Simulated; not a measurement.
Geometry relaxation of SiNH5O (part 1 of 2)

- system: SiNH5O
- method: RKS PBE0-D4/def2-TZVP

Figures and captions count atoms from 1; the log counts them from 0 in places.

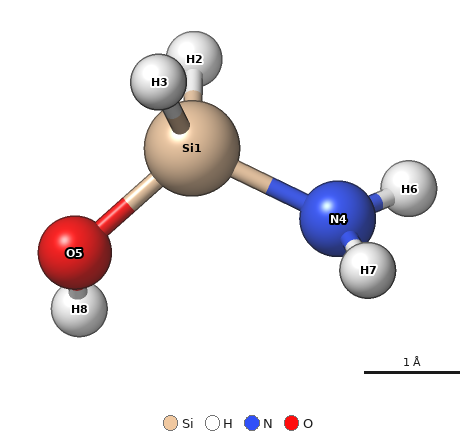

Fig. 1: The structure as given in the input (ball-and-stick view, seen at a tilt; atoms are numbered from 1 in the order of the input). Bond lengths as drawn: H–N 1.00 to 1.01 Å, H–O 0.96 Å, H–Si 1.48 to 1.49 Å, N–Si 1.70 Å and O–Si 1.66 Å.

Summary

| quantity | value |
| --- | --- |
| outcome | converged |
| total energy | −11492.7876 eV |
| mean-field energy | −11492.6926 eV |
| dispersion energy | −0.0949 eV |
| SCF solution under orbital rotations | stable |
| largest force (length of the vector) at the end | 0.005 eV/Å |
| dipole moment | 2.40 D |
| hardware | 4 threads of AMD EPYC, 54 GiB of memory available, shared host |
| wall time | 16 s (CPU time 50 s) |
| peak memory | 0.5 GiB |

Input
```yaml
crystal:
  periodic: [false, false, false]
  atoms:
    - {symbol: Si, position_ang: [-0.901817, 0.088510, -0.886613]}
    - {symbol: H, position_ang: [-1.373125, 0.266597, -2.285804]}
    - {symbol: H, position_ang: [-2.023428, 0.168862, 0.078599]}
    - {symbol: N, position_ang: [0.307422, 1.266438, -0.662172]}
    - {symbol: O, position_ang: [-0.344573, -1.448970, -0.624108]}
    - {symbol: H, position_ang: [0.477353, 1.990010, -1.338308]}
    - {symbol: H, position_ang: [0.664215, 1.485751, 0.254377]}
    - {symbol: H, position_ang: [0.420291, -1.708960, -1.141567]}
basis:
  gaussian: {orbitals: def2-TZVP}
hamiltonian: {xc: pbe0, dispersion: d4}
relax: {f_tol: 0.005, max_steps: 200}
```

Launch command:
```bash
dft run in.yaml --threads 4 --pin off --events-out ev --progress --plain --max-ram 9574MiB
```

The program's output
```
Functional definition: PBE0
  name "PBE0"
  cite "Adamo & Barone, J. Chem. Phys. 110, 6158 (1999) doi:10.1063/1.478522"
  cite "Perdew, Burke & Ernzerhof, Phys. Rev. Lett. 77, 3865 (1996) doi:10.1103/PhysRevLett.77.3865"
  parent pbe
  parameter a = 0.25
  parameter kappa = 0.804
  parameter beta = 0.06672455060314922
  exchange = (1 - a)*pbe_x(kappa = kappa, mu = beta*pi^2/3) + a*exact_x
  correlation = pbe_c(beta = beta)
794 factors; their error is unknown
mean field evaluation 1: about -11483.4604 eV, gradient 7.4e1 eV
mean field evaluation 2: about -11471.4086 eV, gradient 1.0e2 eV
mean field evaluation 4: about -11492.6040 eV, gradient 4.9e0 eV
mean field evaluation 8: about -11492.6458 eV, gradient 2.4e-2 eV
mean field evaluation 16: about -11492.6853 eV, gradient 4.0e-5 eV
mean field -11492.68528440 eV, -422.3483941800 hartree, gradient 4.0e-5 eV, S^2 0.000000; 0 other end points of the search recorded, 0 dependent functions left out
the calculation of the forces begins
reference -11492.68531157 eV, -422.3483951784 hartree; 17, 17 occupied and 112, 112 virtual orbitals, 794 factors
relax step   1: F+E_penalty+E_count = -11492.78051223 eV  Δ(F+E_penalty+E_count) = +0.000e0 eV  max|allowed force component| = 4.446e-1 eV/Å  Δτ_max = 0.0000 Å  (24 SCF iters, accepted)
these checks for a lower state are left out or cut short: starts, cluster_reference, orbital_swaps, neighbouring_geometries, increment
794 factors; their error is unknown
mean field -11492.68833668 eV, -422.3485063489 hartree, gradient 1.2e-5 eV, S^2 0.000000; 0 other end points of the search recorded, 0 dependent functions left out
[... from here on the field's lines of each further geometry are left out, up to the last ...]
relax step   2: F+E_penalty+E_count = -11492.78356249 eV  Δ(F+E_penalty+E_count) = -3.050e-3 eV  max|allowed force component| = 2.391e-1 eV/Å  Δτ_max = 0.0093 Å  (29 SCF iters, accepted)
relax step   3: F+E_penalty+E_count = -11492.78560157 eV  Δ(F+E_penalty+E_count) = -2.039e-3 eV  max|allowed force component| = 8.150e-2 eV/Å  Δτ_max = 0.0181 Å  (29 SCF iters, accepted)
relax step   4: F+E_penalty+E_count = -11492.78590315 eV  Δ(F+E_penalty+E_count) = -3.016e-4 eV  max|allowed force component| = 4.571e-2 eV/Å  Δτ_max = 0.0068 Å  (31 SCF iters, accepted)
relax step   5: F+E_penalty+E_count = -11492.78607010 eV  Δ(F+E_penalty+E_count) = -1.670e-4 eV  max|allowed force component| = 1.396e-2 eV/Å  Δτ_max = 0.0089 Å  (29 SCF iters, accepted)
relax step   6: F+E_penalty+E_count = -11492.78612826 eV  Δ(F+E_penalty+E_count) = -5.816e-5 eV  max|allowed force component| = 1.512e-2 eV/Å  Δτ_max = 0.0086 Å  (31 SCF iters, accepted)
relax step   7: F+E_penalty+E_count = -11492.78619228 eV  Δ(F+E_penalty+E_count) = -6.401e-5 eV  max|allowed force component| = 1.398e-2 eV/Å  Δτ_max = 0.0094 Å  (29 SCF iters, accepted)
relax step   8: F+E_penalty+E_count = -11492.78630642 eV  Δ(F+E_penalty+E_count) = -1.141e-4 eV  max|allowed force component| = 4.732e-2 eV/Å  Δτ_max = 0.0252 Å  (28 SCF iters, accepted)
relax step   9: F+E_penalty+E_count = -11492.77716061 eV  Δ(F+E_penalty+E_count) = +9.146e-3 eV  max|allowed force component| = 3.130e-1 eV/Å  Δτ_max = 0.0255 Å  (29 SCF iters, rejected (line search))
relax step  10: F+E_penalty+E_count = -11492.78644425 eV  Δ(F+E_penalty+E_count) = -1.378e-4 eV  max|allowed force component| = 1.945e-2 eV/Å  Δτ_max = 0.0127 Å  (29 SCF iters, accepted)
relax step  11: F+E_penalty+E_count = -11492.78662233 eV  Δ(F+E_penalty+E_count) = -1.781e-4 eV  max|allowed force component| = 2.469e-2 eV/Å  Δτ_max = 0.0342 Å  (29 SCF iters, accepted)
relax step  12: F+E_penalty+E_count = -11492.77999740 eV  Δ(F+E_penalty+E_count) = +6.625e-3 eV  max|allowed force component| = 5.418e-1 eV/Å  Δτ_max = 0.0889 Å  (28 SCF iters, rejected (line search))
relax step  13: F+E_penalty+E_count = -11492.78695541 eV  Δ(F+E_penalty+E_count) = -3.331e-4 eV  max|allowed force component| = 5.739e-3 eV/Å  Δτ_max = 0.0402 Å  (29 SCF iters, accepted)
relax step  14: F+E_penalty+E_count = -11492.78707090 eV  Δ(F+E_penalty+E_count) = -1.155e-4 eV  max|allowed force component| = 2.265e-2 eV/Å  Δτ_max = 0.0160 Å  (29 SCF iters, accepted)
relax step  15: F+E_penalty+E_count = -11492.78693936 eV  Δ(F+E_penalty+E_count) = +1.315e-4 eV  max|allowed force component| = 1.578e-1 eV/Å  Δτ_max = 0.0447 Å  (28 SCF iters, rejected (line search))
relax step  16: F+E_penalty+E_count = -11492.78720891 eV  Δ(F+E_penalty+E_count) = -1.380e-4 eV  max|allowed force component| = 2.475e-2 eV/Å  Δτ_max = 0.0221 Å  (29 SCF iters, accepted)
relax step  17: F+E_penalty+E_count = -11492.78721588 eV  Δ(F+E_penalty+E_count) = -6.966e-6 eV  max|allowed force component| = 1.183e-1 eV/Å  Δτ_max = 0.0413 Å  (28 SCF iters, accepted)
relax step  18: F+E_penalty+E_count = -11492.78752067 eV  Δ(F+E_penalty+E_count) = -3.048e-4 eV  max|allowed force component| = 1.138e-2 eV/Å  Δτ_max = 0.0110 Å  (29 SCF iters, accepted)
relax step  19: F+E_penalty+E_count = -11492.78753407 eV  Δ(F+E_penalty+E_count) = -1.340e-5 eV  max|allowed force component| = 6.720e-3 eV/Å  Δτ_max = 0.0034 Å  (30 SCF iters, accepted)
the calculation of the forces begins
reference -11492.69262857 eV, -422.3486640732 hartree; 17, 17 occupied and 112, 112 virtual orbitals, 794 factors
relax step  20: F+E_penalty+E_count = -11492.78753991 eV  Δ(F+E_penalty+E_count) = -5.839e-6 eV  max|allowed force component| = 4.100e-3 eV/Å  Δτ_max = 0.0040 Å  (31 SCF iters, accepted)
794 factors; their error is unknown
mean field evaluation 160: about -11492.6925 eV, gradient 2.5e-1 eV
```

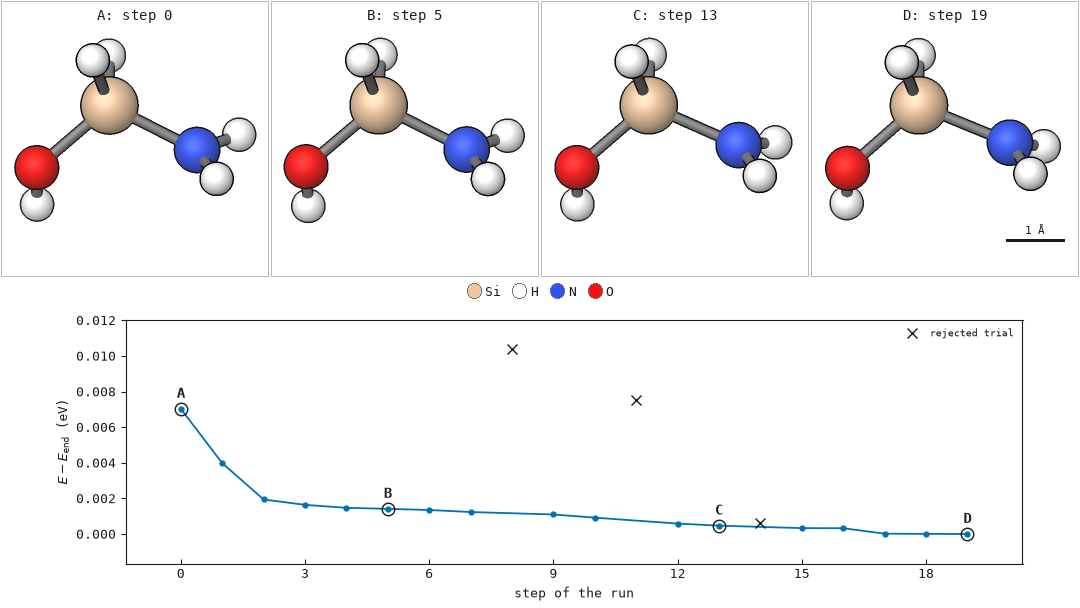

Fig. 2: Frames of the relaxation (ball-and-stick view, seen at a tilt) above the curves, on which the letters mark them (the first geometry is step 0 here and step 1 in the log).

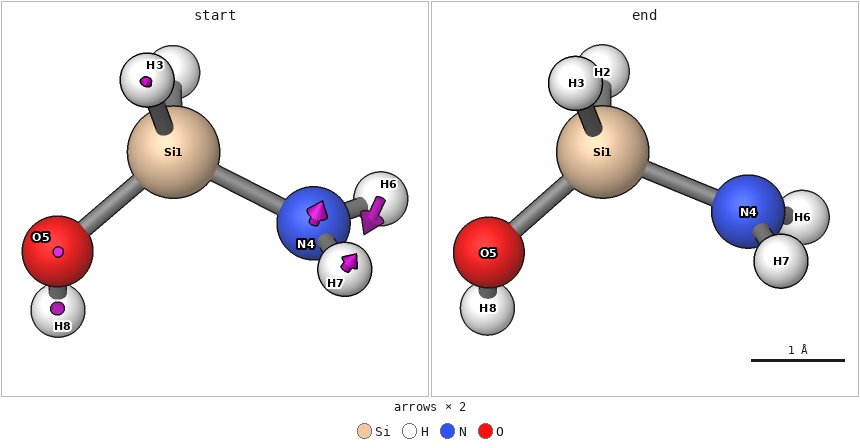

Fig. 3: Before (left) and after (right) the relaxation, at one scale (ball-and-stick view, seen at a tilt). The pink arrows give the displacements, magnified 2 times. The largest move after the best rigid fit is that of H6, 0.24 Å. Largest moves by element: H 0.24 Å, N 0.16 Å, O 0.04 Å, Si 0.02 Å. Among the contacts that change: Si1–O5 1.656 → 1.649 Å. Among the angles that change: H3–Si1–N4 114.5° → 110.3°, N4–Si1–O5 112.5° → 116.3°, Si1–N4–H7 121.5° → 123.7°. The energy falls by 0.007 eV in 19 geometry steps. Largest force component: 0.44 eV/Å at the start, 0.0041 eV/Å at the end. The line search rejected the trial steps at points 8, 11, 14 (counted from 0) and went back. (Atoms are counted from 1 in the order of the input.)

```
mean field -11492.69260111 eV, -422.3486630639 hartree, gradient 5.4e-5 eV, S^2 0.000000; 1 other end points of the search recorded, 0 dependent functions left out
the calculation of the forces begins
reference -11492.69262857 eV, -422.3486640732 hartree; 17, 17 occupied and 112, 112 virtual orbitals, 794 factors
Total energy: -11492.78756737 eV, -422.3521530097 hartree
Atom 0 at    -0.910475     0.082294    -0.870354 Å, force     0.002051     0.004100     0.002208 eV/Å
Atom 1 at    -1.388618     0.267144    -2.266505 Å, force     0.000569    -0.000180     0.000377 eV/Å
Atom 2 at    -2.005439     0.143669     0.122409 Å, force    -0.000619    -0.000740    -0.000501 eV/Å
Atom 3 at     0.189470     1.361051    -0.619384 Å, force    -0.002668    -0.001960    -0.002604 eV/Å
Atom 4 at    -0.320257    -1.442860    -0.656312 Å, force     0.000828    -0.000598    -0.000736 eV/Å
Atom 5 at     0.653039     1.828781    -1.378285 Å, force     0.000013    -0.000278     0.000480 eV/Å
Atom 6 at     0.595581     1.580469     0.273949 Å, force     0.000539     0.000015     0.000577 eV/Å
Atom 7 at     0.413037    -1.712310    -1.211114 Å, force    -0.000713    -0.000359     0.000198 eV/Å
Dipole moment:     0.427885     0.203539    -0.157426 e Å
```

Trajectory as extended XYZ (Å, eV, eV/Å), 20 frames, from step=1 to step=20
```
8
Properties=species:S:1:pos:R:3:forces:R:3 step=1 energy=-11492.78051
Si   -0.9018    0.0885   -0.8866   -0.0024  -0.4446   0.0044
H    -1.3731    0.2666   -2.2858    0.0027   0.0523  -0.0066
H    -2.0234    0.1689    0.0786   -0.0005   0.0440   0.0044
N     0.3074    1.2664   -0.6622    0.0196   0.0311   0.1203
O    -0.3446   -1.4490   -0.6241   -0.0712   0.2238  -0.0737
H     0.4774    1.9900   -1.3383    0.0218   0.0162   0.0366
H     0.6642    1.4858    0.2544    0.0345   0.0736  -0.1148
H     0.4203   -1.7090   -1.1416   -0.0044   0.0037   0.0293
8
Properties=species:S:1:pos:R:3:forces:R:3 step=2 energy=-11492.78356
Si   -0.9030    0.0817   -0.8865    0.0044  -0.2391  -0.0010
H    -1.3725    0.2758   -2.2847    0.0006   0.0164  -0.0003
H    -2.0246    0.1719    0.0783    0.0021   0.0087   0.0012
N     0.3042    1.2648   -0.6609    0.0017  -0.0086   0.0767
O    -0.3465   -1.4531   -0.6281   -0.0571   0.1602  -0.0568
H     0.4748    1.9868   -1.3383    0.0112   0.0085   0.0098
H     0.6678    1.4883    0.2506    0.0354   0.0567  -0.0511
H     0.4263   -1.7078   -1.1360    0.0016  -0.0029   0.0215
8
Properties=species:S:1:pos:R:3:forces:R:3 step=3 energy=-11492.78560
Si   -0.9072    0.0751   -0.8864   -0.0103   0.0815  -0.0061
H    -1.3750    0.2855   -2.2833    0.0005   0.0025   0.0051
H    -2.0286    0.1657    0.0785   -0.0014   0.0018  -0.0015
N     0.3002    1.2625   -0.6566   -0.0220  -0.0259   0.0217
O    -0.3545   -1.4539   -0.6389    0.0505  -0.0531  -0.0286
H     0.4779    1.9763   -1.3410   -0.0062  -0.0082  -0.0149
H     0.6774    1.4953    0.2462    0.0077   0.0088  -0.0013
H     0.4362   -1.6984   -1.1242   -0.0187  -0.0075   0.0257
8
Properties=species:S:1:pos:R:3:forces:R:3 step=4 energy=-11492.78590
Si   -0.9086    0.0746   -0.8854    0.0097   0.0457  -0.0098
H    -1.3762    0.2918   -2.2814   -0.0011  -0.0068   0.0028
H    -2.0310    0.1655    0.0784    0.0046  -0.0094   0.0018
N     0.2980    1.2618   -0.6547   -0.0090  -0.0068   0.0170
O    -0.3550   -1.4566   -0.6436    0.0103  -0.0084  -0.0140
H     0.4790    1.9704   -1.3440   -0.0060  -0.0112  -0.0117
H     0.6788    1.4986    0.2455    0.0010  -0.0010   0.0018
H     0.4414   -1.6978   -1.1204   -0.0096  -0.0020   0.0121
```
